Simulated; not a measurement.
## Si (P6/mmm, 1 atom in the cell): vibrational entropy S against temperature, fitted and tested on a withheld row

This is not the structure that Si takes at ambient pressure and room temperature (diamond type); it is a model or a phase of other conditions.

System: Si (P6/mmm, 1 atom in the cell), 1 Si in the cell. Cell as run: a = 2.608, b = 2.608, c = 2.472 Å, angles 90.0, 90.0, 120.0°, 1 atoms. From the study “Lattice dynamics of Si (P6/mmm, 1 atom in the cell)”.

Method: DFT LDA, scalar-relativistic, plane waves, PAW. Settings shared by all rows: cutoff 420 eV, 18×18×16 k-mesh, 6×6×4 q-mesh, Methfessel-Paxton occupations, smearing width 0.15 eV. The program's warnings: eigensolver not converged. A phonon run warned that its eigensolver left some bands unconverged in a pass. These are harmonic frequencies at zero temperature: anharmonic shifts, linewidths and thermal expansion are left out.

Harmonic thermodynamic functions per atom, from the density of states. Interpolated from a 6×6×4 q mesh.

Results; the value marked ? is withheld:

```
temperature (K)  vibrational entropy S (J/mol-atom/K)
              0                                  0.00
             50                                  1.17
            100                                  6.24
            200                                 17.56
            300                                 26.25
            400                                     ?
            500                                 38.20
            600                                 42.61
            700                                 46.37
            800                                 49.65
            900                                 52.55
           1000                                 55.15
```

**Question.** Fit the rows given and predict the vibrational entropy S at temperature = 400 K.

**Law.** At high temperature the harmonic entropy is S = 3R [ln(T/θ₀) + 1] + b/T², with kθ₀ the geometric mean of ħω, so S − 3R ln T is a straight line in 1/T² (3R = 24.943 J/(mol K), T in K). Only rows from 300 K up are used. In symbols, S − 3R ln T = c0 + c1 (10⁴/T²), with vibrational entropy S in J/mol-atom/K.

**Fit.** Least squares on 7 rows: the means are 0.0338953 for 10⁴/T² and -116.884 for S − 3R ln T; the sums about the means are Sxx = 0.00758787 and Sxy = 0.0848002. So c1 = Sxy/Sxx = 11.1758 and c0 = -116.884 − c1 × 0.0338953 = -117.263.

```
temperature (K)    10⁴/T²  S − 3R ln T  computed     fit  computed − fit
            300   0.11111    -116.0217     26.25  26.250           0.000
            500      0.04    -116.8135     38.20  38.197           0.003
            600  0.027778    -116.9512     42.61  42.609           0.001
            700  0.020408    -117.0362     46.37  46.371          -0.001
            800  0.015625    -117.0869     49.65  49.649           0.001
            900  0.012346    -117.1249     52.55  52.550           0.000
           1000      0.01    -117.1529     55.15  55.152          -0.002
```

The intercept is 3R (1 − ln θ₀), so θ₀ = exp(1 − c0/3R) = 299 K, or 208 cm⁻¹.

**Prediction.** At temperature = 400 K, 10⁴/T² = 0.0625, the fit gives S − 3R ln T = -116.5645, so the law predicts 32.883 J/mol-atom/K. The computed value is 32.89 J/mol-atom/K, within one unit of its last digit of the prediction. The row lies between fitted rows, so this is an interpolation.

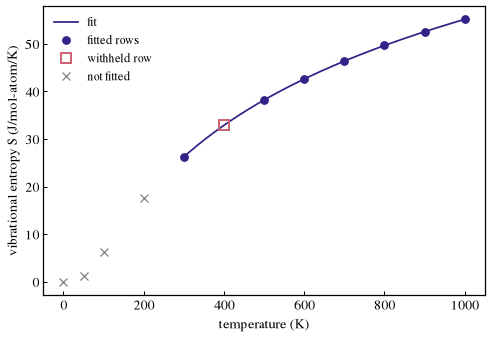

The rows, the fitted law and the withheld row.

Measured cost: 99 s on 4 threads of Intel Xeon 6975P-C (Granite Rapids), shared host (DFPT phonons, LDA, Si, 1 atom, k-mesh 18×18×16, cutoff 420 eV, q-mesh 6×6×4).

[Logs are printed without paths, hosts, clocks, repeated set-up lines and the standing remarks that a program may print on its own settings, such as how far it seeks lower states.]

[Hosts, paths, dates, database ids (printed as entryN), source tags and the programs' standing remarks are cut or masked in the printed files.]
